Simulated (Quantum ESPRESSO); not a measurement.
# Monolayer T-HfS2, strain -3 %: surface electronic structure

Aim: the bands that angle-resolved photoemission would see on monolayer T-HfS2, strain -3 %, and the vacuum level. Spin–orbit coupling is left out of the bands unless a step names it.

Program: Quantum ESPRESSO 7.5. Level of theory: DFT, PBEsol, plane waves, ultrasoft GBRV pseudopotentials, scalar-relativistic. Results are calculated unless marked as measured.

### Step 1. Starting point

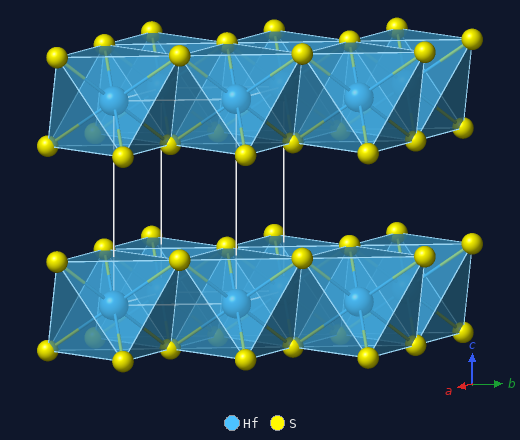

The starting structure, seen slightly off an axis (hafnium blue, sulfur yellow). 1×2×1 cells are drawn. Some periodic images of atoms are drawn too.

### Step 2. The crystal that the slab is cut from

The crystal itself, as given and without relaxation, is the reference for what the surface changes.

File scf.in:

```
&control
  calculation = 'scf'
  prefix = 'pes'
  outdir = './tmp'
  pseudo_dir = './pp'
  tprnfor = .true.
  tstress = .true.
/
&system
  ibrav = 0
  nat = 3
  ntyp = 2
  ecutwfc = 40.0
  ecutrho = 200.0
  occupations = 'smearing'
  nbnd = 16
  smearing = 'fd'
  degauss = 0.00147
/
&electrons
  conv_thr = 1.8e-08
  mixing_beta = 0.5
  electron_maxstep = 120
/
ATOMIC_SPECIES
Hf 178.4900 hf_pbesol_v1.uspp.F.UPF
S 32.0600 s_pbesol_v1.4.uspp.F.UPF
CELL_PARAMETERS angstrom
 3.639664180 0.000000000 0.000000000
 -1.819832090 3.152041641 0.000000000
 0.000000000 0.000000000 6.055562470
ATOMIC_POSITIONS crystal
Hf 0.000000000 0.000000000 0.000000000
S 0.333333333 0.666666667 0.236047950
S 0.666666667 0.333333333 0.763952050
K_POINTS automatic
6 6 4 0 0 0
```

On the command line:

```bash
> OMP_NUM_THREADS=1 mpirun -n 4 pw.x -nk 4 -in scf.in > scf.out
```

The program printed:

```text
Program PWSCF v.7.5 starts

     This program is part of the open-source Quantum ESPRESSO suite
     for quantum simulation of materials; please cite
         "P. Giannozzi et al., J. Phys.:Condens. Matter 21 395502 (2009);
         "P. Giannozzi et al., J. Phys.:Condens. Matter 29 465901 (2017);
         "P. Giannozzi et al., J. Chem. Phys. 152 154105 (2020);
          URL
     in publications or presentations arising from this work. More details at

     Parallel version (MPI & OpenMP), running on       4 processor cores
     Number of MPI processes:                 4
     Threads/MPI process:                     1

     MPI processes distributed on     1 nodes
     191112 MiB available memory on the printing compute node when the environment starts

     Current dimensions of program PWSCF are:
     Max number of different atomic species (ntypx) = 10
     Max number of k-points (npk) =  40000
     Max angular momentum in pseudopotentials (lmaxx) =  4
     Message from routine setup:
     using ibrav=0 with symmetry is DISCOURAGED, use correct ibrav instead

     K-points division:     npool     =       4
     Subspace diagonalization in iterative solution of the eigenvalue problem:
     a serial algorithm will be used

     G-vector sticks info
     --------------------
     sticks:   dense  smooth     PW     G-vecs:    dense   smooth      PW
     Sum         649     511    163                22371    15929    2719

     Using Slab Decomposition

     bravais-lattice index     =            0
     lattice parameter (alat)  =       6.8780  a.u.
     unit-cell volume          =     468.8181 (a.u.)^3
     number of atoms/cell      =            3
     number of atomic types    =            2
     number of electrons       =        24.00
     number of Kohn-Sham states=           16
     kinetic-energy cutoff     =      40.0000  Ry
     charge density cutoff     =     200.0000  Ry
     scf convergence threshold =      1.8E-08
     mixing beta               =       0.5000
     number of iterations used =            8  plain     mixing
     Exchange-correlation= SLA  PW   PSX  PSC
                           (   1   4  10   8   0   0   0)

     celldm(1)=   6.877968  celldm(2)=   0.000000  celldm(3)=   0.000000
     celldm(4)=   0.000000  celldm(5)=   0.000000  celldm(6)=   0.000000

     crystal axes: (cart. coord. in units of alat)
               a(1) = (   1.000000   0.000000   0.000000 )
               a(2) = (  -0.500000   0.866025   0.000000 )
               a(3) = (   0.000000   0.000000   1.663770 )

     reciprocal axes: (cart. coord. in units 2 pi/alat)
               b(1) = (  1.000000  0.577350 -0.000000 )
               b(2) = (  0.000000  1.154701  0.000000 )
               b(3) = (  0.000000 -0.000000  0.601045 )

     PseudoPot. # 1 for Hf read from file:
     ./pp/hf_pbesol_v1.uspp.F.UPF
     Pseudo is Ultrasoft + core correction, Zval = 12.0
     Generated by new atomic code, or converted to UPF format
     Using radial grid of  921 points,  8 beta functions with:
                l(1) =   0
                l(2) =   0
                l(3) =   0
                l(4) =   1
                l(5) =   1
                l(6) =   2
                l(7) =   2
                l(8) =   3
     Q(r) pseudized with  6 coefficients,  rinner =    1.200   1.200   1.200
                                                       1.200   1.200   1.200
                                                       1.200

     PseudoPot. # 2 for S  read from file:
     ./pp/s_pbesol_v1.4.uspp.F.UPF
     Pseudo is Ultrasoft + core correction, Zval =  6.0
     Generated by new atomic code, or converted to UPF format
     Using radial grid of  907 points,  6 beta functions with:
                l(1) =   0
                l(2) =   0
                l(3) =   1
                l(4) =   1
                l(5) =   2
                l(6) =   2
     Q(r) pseudized with  8 coefficients,  rinner =    1.300   1.300   1.300
                                                       1.300   1.300

     atomic species   valence    mass     pseudopotential
     Hf               12.00   178.49000     Hf( 1.00)
     S                 6.00    32.06000     S ( 1.00)

     12 Sym. Ops., with inversion, found

   Cartesian axes

     site n.     atom                  positions (alat units)
         1        Hf     tau(   1) = (   0.0000000   0.0000000   0.0000000  )
         2        S      tau(   2) = (  -0.0000000   0.5773503   0.3927294  )
         3        S      tau(   3) = (   0.5000000   0.2886751   1.2710402  )

     number of k points=    24  Fermi-Dirac smearing, width (Ry)=  0.0015
                       cart. coord. in units 2pi/alat
        k(    1) = (   0.0000000   0.0000000   0.0000000), wk =   0.0138889
        k(    2) = (   0.0000000   0.0000000   0.1502612), wk =   0.0277778
        k(    3) = (   0.0000000   0.0000000  -0.3005224), wk =   0.0138889
        k(    4) = (   0.0000000   0.1924501   0.0000000), wk =   0.0833333
        k(    5) = (   0.0000000   0.1924501   0.1502612), wk =   0.0833333
        k(    6) = (   0.0000000   0.1924501  -0.3005224), wk =   0.0833333
        k(    7) = (   0.0000000   0.3849002   0.0000000), wk =   0.0833333
        k(    8) = (   0.0000000   0.3849002   0.1502612), wk =   0.0833333
        k(    9) = (   0.0000000   0.3849002  -0.3005224), wk =   0.0833333
        k(   10) = (   0.0000000  -0.5773503   0.0000000), wk =   0.0416667
        k(   11) = (   0.0000000  -0.5773503   0.1502612), wk =   0.0833333
        k(   12) = (   0.0000000  -0.5773503  -0.3005224), wk =   0.0416667
        k(   13) = (   0.1666667   0.2886751   0.0000000), wk =   0.0833333
        k(   14) = (   0.1666667   0.2886751   0.1502612), wk =   0.1666667
        k(   15) = (   0.1666667   0.2886751  -0.3005224), wk =   0.0833333
        k(   16) = (   0.1666667   0.4811252   0.0000000), wk =   0.1666667
        k(   17) = (   0.1666667   0.4811252   0.1502612), wk =   0.1666667
        k(   18) = (   0.1666667   0.4811252  -0.3005224), wk =   0.1666667
        k(   19) = (   0.3333333   0.5773503   0.0000000), wk =   0.0277778
        k(   20) = (   0.3333333   0.5773503   0.1502612), wk =   0.0555556
        k(   21) = (   0.3333333   0.5773503  -0.3005224), wk =   0.0277778
        k(   22) = (   0.0000000   0.1924501  -0.1502612), wk =   0.0833333
        k(   23) = (   0.0000000   0.3849002  -0.1502612), wk =   0.0833333
        k(   24) = (  -0.1666667   0.4811252  -0.1502612), wk =   0.1666667

     Dense  grid:    22371 G-vectors     FFT dimensions: (  32,  32,  54)

[...]
iteration #  4     ecut=    40.00 Ry     beta= 0.50
     Davidson diagonalization with overlap
     ethr =  1.79E-04,  avg # of iterations =  3.9

     negative rho (up, down):  1.104E-01 0.000E+00

     total cpu time spent up to now is        4.1 secs

     total energy              =    -206.90702930 Ry
     estimated scf accuracy    <       0.00172281 Ry

     iteration #  5     ecut=    40.00 Ry     beta= 0.50
     Davidson diagonalization with overlap
     ethr =  7.18E-06,  avg # of iterations =  7.2

     negative rho (up, down):  1.107E-01 0.000E+00

     total cpu time spent up to now is        5.1 secs

     total energy              =    -206.90732265 Ry
     estimated scf accuracy    <       0.00060401 Ry

     iteration #  6     ecut=    40.00 Ry     beta= 0.50
     Davidson diagonalization with overlap
     ethr =  2.52E-06,  avg # of iterations =  2.8

     negative rho (up, down):  1.107E-01 0.000E+00

     total cpu time spent up to now is        5.8 secs

     total energy              =    -206.90746748 Ry
     estimated scf accuracy    <       0.00028610 Ry

     iteration #  7     ecut=    40.00 Ry     beta= 0.50
     Davidson diagonalization with overlap
     ethr =  1.19E-06,  avg # of iterations =  1.9

     negative rho (up, down):  1.107E-01 0.000E+00

     total cpu time spent up to now is        6.4 secs

     total energy              =    -206.90751294 Ry
     estimated scf accuracy    <       0.00000273 Ry

     iteration #  8     ecut=    40.00 Ry     beta= 0.50
     Davidson diagonalization with overlap
     ethr =  1.14E-08,  avg # of iterations =  5.6

     negative rho (up, down):  1.107E-01 0.000E+00

     total cpu time spent up to now is        7.4 secs

     total energy              =    -206.90751836 Ry
     estimated scf accuracy    <       0.00000523 Ry

     iteration #  9     ecut=    40.00 Ry     beta= 0.50
     Davidson diagonalization with overlap
     ethr =  1.14E-08,  avg # of iterations =  1.6

     negative rho (up, down):  1.107E-01 0.000E+00

     total cpu time spent up to now is        8.1 secs

     total energy              =    -206.90751806 Ry
     estimated scf accuracy    <       0.00000138 Ry

     iteration # 10     ecut=    40.00 Ry     beta= 0.50
     Davidson diagonalization with overlap
     ethr =  5.76E-09,  avg # of iterations =  2.5

     negative rho (up, down):  1.107E-01 0.000E+00

     total cpu time spent up to now is        8.7 secs

     End of self-consistent calculation

          k = 0.0000 0.0000 0.0000 (  1979 PWs)   bands (ev):

   -55.2456 -23.9218 -23.8067 -23.8067  -6.3154  -4.6402   2.0871   3.9178
     3.9178   6.6053   6.6398   6.6398   8.6467   8.6467   9.3208  12.0334

          k = 0.0000 0.0000 0.1503 (  1985 PWs)   bands (ev):

   -55.2456 -23.9219 -23.8068 -23.8068  -6.2414  -4.7751   2.4653   3.9306
     3.9306   5.8460   6.5946   6.5946   8.6315   8.6315   9.4910  12.5232

          k = 0.0000 0.0000-0.3005 (  1932 PWs)   bands (ev):

   -55.2456 -23.9214 -23.8064 -23.8064  -6.1537  -4.9209   2.9986   3.9438
     3.9438   5.0360   6.5501   6.5501   8.6163   8.6163   9.5706  12.5683

          k = 0.0000 0.1925 0.0000 (  1990 PWs)   bands (ev):

   -55.2440 -23.9124 -23.8558 -23.8178  -6.0028  -4.6882   2.4604   3.5928
     4.0760   5.0586   6.0287   6.6282   8.5514   9.4119   9.7780  11.7207

          k = 0.0000 0.1925 0.1503 (  1994 PWs)   bands (ev):

   -55.2440 -23.9124 -23.8559 -23.8178  -5.9357  -4.7921   2.6829   3.5885
     4.0606   4.9948   6.0628   6.3017   8.5162   9.4089  10.1137  11.5952

          k = 0.0000 0.1925-0.3005 (  1990 PWs)   bands (ev):

   -55.2440 -23.9123 -23.8559 -23.8179  -5.8454  -4.9242   3.2075   3.2963
     4.0902   5.1167   5.7795   5.9805   8.4982   9.4171  10.2453  11.5513

          k = 0.0000 0.3849 0.0000 (  2010 PWs)   bands (ev):

   -55.2409 -23.9527 -23.8931 -23.8398  -5.3211  -4.7501   2.6043   3.5979
     3.6870   4.2582   5.4916   5.7346   8.1135  10.2885  10.5543  12.5868

          k = 0.0000 0.3849 0.1503 (  2008 PWs)   bands (ev):

   -55.2409 -23.9526 -23.8931 -23.8398  -5.3214  -4.7415   2.4228   3.2720
     4.1372   4.1942   5.5988   6.0842   8.0065  10.3028  10.7026  12.1200

          k = 0.0000 0.3849-0.3005 (  2014 PWs)   bands (ev):

[...]
k = 0.0000-0.5774 0.0000 (  1986 PWs)   bands (ev):

[...]
k = 0.0000-0.5774 0.1503 (  1994 PWs)   bands (ev):

[...]
k = 0.0000-0.5774-0.3005 (  2020 PWs)   bands (ev):

[...]
k = 0.1667 0.2887 0.0000 (  2017 PWs)   bands (ev):

[...]
k = 0.1667 0.2887 0.1503 (  1999 PWs)   bands (ev):

[...]
k = 0.1667 0.2887-0.3005 (  1998 PWs)   bands (ev):

[...]
k = 0.1667 0.4811 0.0000 (  2004 PWs)   bands (ev):

[...]
k = 0.1667 0.4811 0.1503 (  2002 PWs)   bands (ev):

[...]
k = 0.1667 0.4811-0.3005 (  2008 PWs)   bands (ev):

[...]
k = 0.3333 0.5774 0.0000 (  2001 PWs)   bands (ev):

[...]
k = 0.3333 0.5774 0.1503 (  2007 PWs)   bands (ev):

[...]
k = 0.3333 0.5774-0.3005 (  2016 PWs)   bands (ev):

   -55.2385 -23.9404 -23.9404 -23.8793  -4.7489  -4.7489   2.9367   3.0431
     3.0431   4.6312   4.9171   4.9171   9.3994  10.0796  10.0796  12.8733

          k = 0.0000 0.1925-0.1503 (  1994 PWs)   bands (ev):

   -55.2440 -23.9124 -23.8559 -23.8178  -5.9276  -4.8062   2.7708   3.5090
     4.1065   5.0971   5.9461   6.1770   8.5165   9.4211   9.9480  11.6129

          k = 0.0000 0.3849-0.1503 (  2008 PWs)   bands (ev):

   -55.2409 -23.9526 -23.8931 -23.8398  -5.2359  -4.8509   2.6417   3.2956
     4.2258   4.2615   5.4728   5.4742   8.0890  10.3298  10.4588  12.7410

          k =-0.1667 0.4811-0.1503 (  2002 PWs)   bands (ev):

   -55.2393 -23.9748 -23.8843 -23.8757  -4.9392  -4.7599   2.3186   3.2806
     4.1039   4.4422   4.6992   5.2821   8.8340  10.0381  10.6736  12.1714

     the Fermi energy is     7.2178 ev

!    total energy              =    -206.90751836 Ry
     estimated scf accuracy    <          3.7E-09 Ry
     smearing contrib. (-TS)   =      -0.00000000 Ry
     internal energy E=F+TS    =    -206.90751836 Ry

     The total energy is F=E-TS. E is the sum of the following terms:
     one-electron contribution =     -58.37452817 Ry
     hartree contribution      =      36.58706927 Ry
     xc contribution           =     -92.00331897 Ry
     ewald contribution        =     -93.11674049 Ry

     convergence has been achieved in  10 iterations

     negative rho (up, down):  1.107E-01 0.000E+00

     Forces acting on atoms (cartesian axes, Ry/au):

     atom    1 type  1   force =     0.00000000   -0.00000000    0.00000000
     atom    2 type  2   force =    -0.00000000    0.00000000   -0.00212272
     atom    3 type  2   force =     0.00000000    0.00000000    0.00212272

     Total force =     0.003002     Total SCF correction =     0.000159

     Computing stress (Cartesian axis) and pressure

     negative rho (up, down):  1.107E-01 0.000E+00
          total   stress  (Ry/bohr**3)                   (kbar)     P=      -18.15
  -0.00015566   0.00000000   0.00000000          -22.90        0.00        0.00
   0.00000000  -0.00015566   0.00000000            0.00      -22.90        0.00
  -0.00000000  -0.00000000  -0.00005889           -0.00       -0.00       -8.66

     XML data file, charge density, pseudopotentials, collected wavefunctions

     Called by init_run:

     Called by electrons:

     Called by c_bands:

     Called by *egterg:

     Called by h_psi:
                                        0.00s GPU  (     280 calls)

     General routines

     Parallel routines

=------------------------------------------------------------------------------=
   JOB DONE.
=------------------------------------------------------------------------------=
```

Wall time 10 s (4 MPI ranks of Arm Neoverse N1, shared host); 41 s of CPU time.

A gap read on the k-mesh alone can miss the band edges.

This step gave:

```
free energy       : -2815.1202 eV
Fermi energy      : 7.218 eV
pressure          : -1.815 GPa
gap on the k-mesh : 1.155 eV
```

At this level the gap is 1.15 eV on the k-mesh of the self-consistent run, which can miss the band edges.

[end of part 1 of 4]

[Logs are printed without paths, hosts, clocks, repeated set-up lines and the standing remarks that a program may print on its own settings, such as how far it seeks lower states.]

[Hosts, paths, dates, database ids (printed as entryN), source tags and the programs' standing remarks are cut or masked in the printed files.]

[Maps of the electrostatic potential energy from the unnamed code leave out the sawtooth potential of an applied field or a dipole correction, so their vacuum need not be flat; work functions include it.]
